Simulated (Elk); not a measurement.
# A spectrum of CaO on a coarse and a fine mesh

Lime (CaO), space group Fm3̄m (No. 225), a = 4.813 Å. Two runs with PBEsol in Elk differ in the mesh of k-points alone. The plot shows ε₂, with Lorentzian lines of 0.20 eV full width.

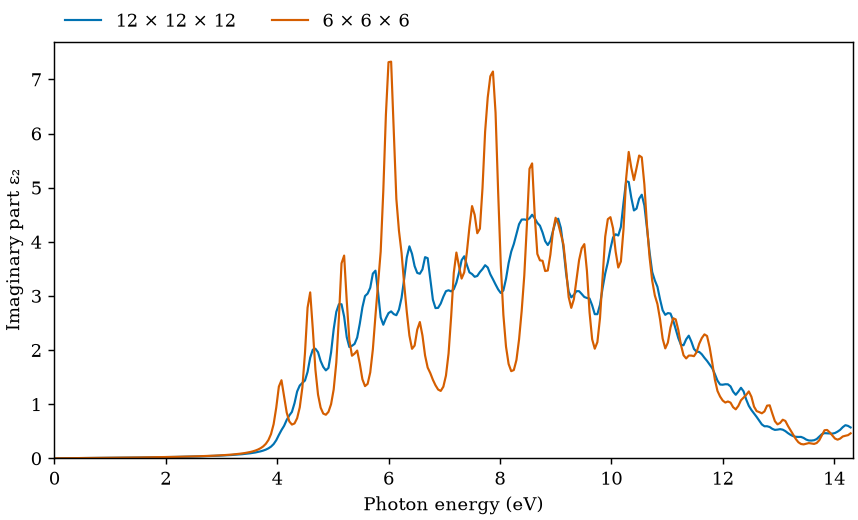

The two curves differ by up to 63 % of the tallest peak. The coarse mesh has peaks at 4.1, 4.6, 6.0 and 7.9 eV where the fine one gives less than two thirds of the height. With few points each transition shows as a line of its own, so such peaks belong largely to the sampling, not to the crystal. The finer curve still shows ripples too, so it isn't settled either. The dielectric constant ε∞ is less sensitive: 3.69 on the coarse mesh and 3.68 on the fine one.

Unless a measurement is named, the values are calculated.

Measured cost of this study's runs, whether or not they are used above (Elk, PBEsol, LAPW, CaO, 2 atoms), all on 4 threads of Arm Neoverse V1, shared host:

| run | k-mesh | wall time |
| --- | --- | --- |
| SCF | 12×12×12 | 9.2 s |
| independent-particle spectrum | 12×12×12 | 1.3 s |
| SCF | 6×6×6 | 3.1 s |
| independent-particle spectrum | 6×6×6 | 0.29 s |

Each time is that of one step. Some steps read the files of earlier runs, which need not all be listed here.
